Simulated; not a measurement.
# CdF₂: zone-centre modes as displacements

CdF₂ (space group Fm3̄m, No. 225). Drawn are two of the zone-centre modes. The arrows give direction and relative size of each atom's displacement. Modes computed with PBE by linear response (a plane-wave cutoff of 420 eV and 8 × 8 × 8 k-points), at the computed lattice constants.

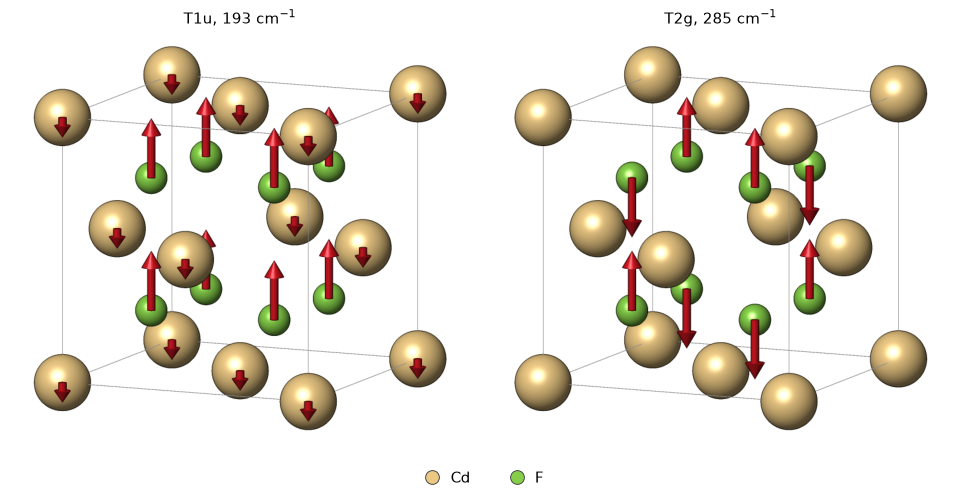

The T1u mode at 193 cm⁻¹ is threefold, so the motion can also point elsewhere; in it F has 75 % of the kinetic energy. It absorbs infrared light. The T2g mode at 285 cm⁻¹ is threefold, so the motion can also point elsewhere; in it the Cd atom stays at rest and the F atoms move. It absorbs no infrared light. For polar vibrations these are the transverse frequencies; the longitudinal partner, which the crystal's own electric field lifts, lies higher.

Measured cost: 9.5 s on 4 threads of Arm Neoverse V2, shared host (DFPT phonons, PBE, CdF2, 3 atoms, k-mesh 8×8×8, cutoff 420 eV).
